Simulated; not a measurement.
# How the atoms sit in SiO₂

SiO₂ in the hexagonal space group P6₂22; a = 5.081 Å and c = 5.559 Å. Cell and atoms were relaxed with PBEsol.

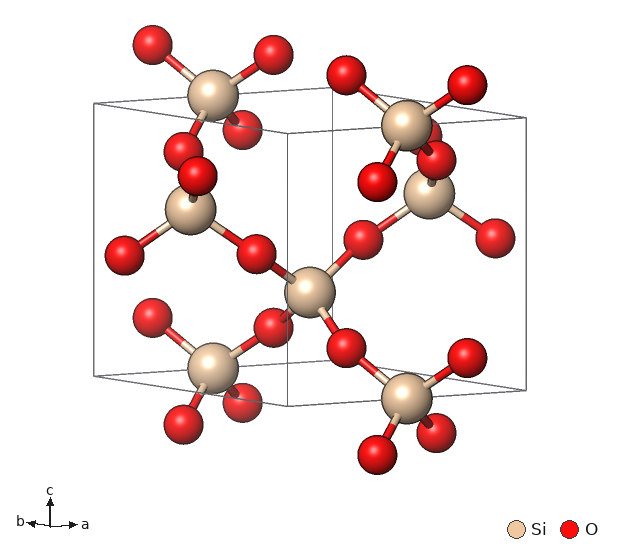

Thin lines mark the conventional cell. Atoms beyond the cell are drawn where they complete the neighbours of those inside.

## Questions

1. By how many O atoms is Si surrounded, and in which shape?
2. And seen from O: to which atoms is it bound?
3. Which formula do these two numbers give?

## Answers

1. Four O, at the corners of a tetrahedron, 1.62 Å away.
2. To two Si.
3. Each Si has 4 bonds to O and each O has 2 to Si, so there are 4/2 = 2 O for each Si: SiO₂.

SiO₂ normally takes another structure (P3₁21).

Measured cost: 5.9 s on 8 threads of Arm Neoverse V2, shared host (cell relaxation, PBEsol, SiO2, 9 atoms, k-mesh 6×6×4, cutoff 600 eV).
